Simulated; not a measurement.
# 1H-WTe₂ monolayer: density of states by element and shell

1H-WTe₂ monolayer, a = 3.561 Å in the plane. An LDA calculation by the program (a plane-wave cutoff of 420 eV and 12 × 12 × 1 k-points). The curves are smoothed (Gaussian, σ = 0.15 eV). Zero is the top of the valence band. Much of the empty weight without a curve is what the projection leaves unassigned; the run counts them as W 6p, though other empty shells have a part in them.

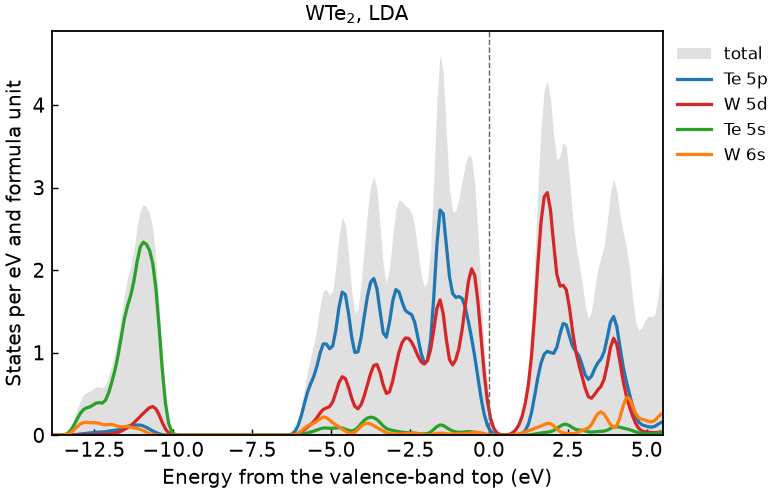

## Questions

1. What are the lowest empty states made of?
2. Which shell makes up most of the top of the valence band?
3. Which shell gives the states between −13.3 and −10.3 eV, and how many electrons per formula unit do they hold?

## Answers

1. Mainly W 5d (65 %) with Te 5p (27 %), counted over 1.5 eV from the edge.
2. A mix of W 5d (55 %) and Te 5p (40 %), counted over the uppermost 1 eV.
3. Mostly Te 5s (80 %); 4 electrons.

LDA as a rule gives too small a gap. The run has no spin–orbit coupling, which matters for W and Te. The stable form of such sheets is the distorted 1T′ one, which has next to no gap.

Run time: 11 s on 8 threads of Arm Neoverse N1, shared host (SCF, states at listed k-points, fields at the nuclei and DOS, LDA, Te2W, 3 atoms, k-mesh 12×12×1, cutoff 420 eV).
